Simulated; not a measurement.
# Phonon dispersion of RbCl

RbCl (space group Fm3̄m, No. 225), a = 6.377 Å. The plot shows phonons computed with LDA by density-functional perturbation theory on 4 × 4 × 4 wavevectors (a plane-wave cutoff of 420 eV and 8 × 8 × 8 k-points), at the computed lattice constants. Acoustic and optical branches have colours of their own. The density of states beside it is slightly smoothed.

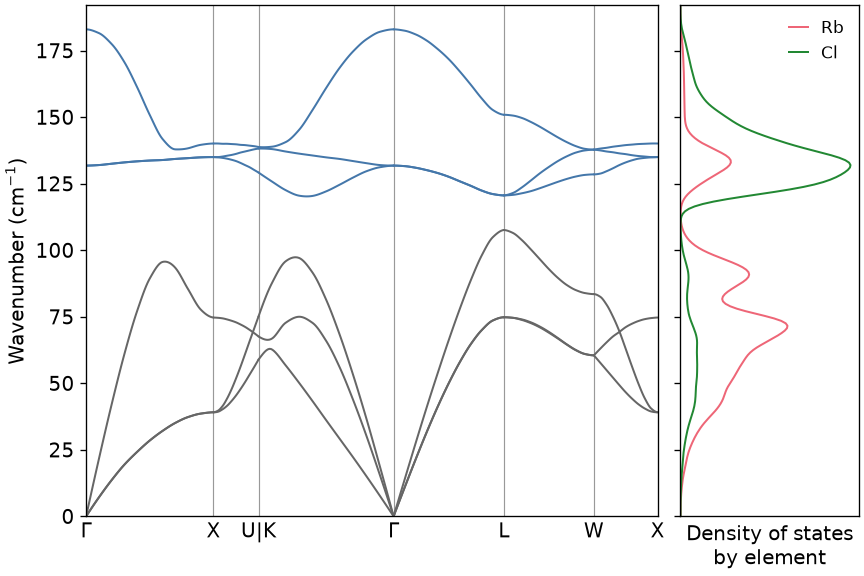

**What is the highest frequency on the path, in cm⁻¹ and in THz?** 183 cm⁻¹, which is 5.49 THz.

**How many atoms does the primitive cell hold, judging by the number of branches?** Two: there are 6 branches, three for each atom.

**Which of the acoustic branches coincide along a line from Γ?** Along Γ–X, for example, the two lowest branches coincide: they are the transverse acoustic pair, which reaches 39.1 cm⁻¹ at X.

**What is the widest gap in the spectrum on these lines?** It runs from 108 to 120 cm⁻¹, with three branches below it.

The LO–TO splitting is included. It puts the highest mode at Γ, approached from X, at 183 cm⁻¹; without it all modes there would lie at 132 cm⁻¹ or below.

Cost of the run (DFPT phonons, LDA, RbCl, 2 atoms, k-mesh 8×8×8, cutoff 420 eV, q-mesh 4×4×4): 71 s of wall time on 4 threads of Arm Neoverse V1, shared host.
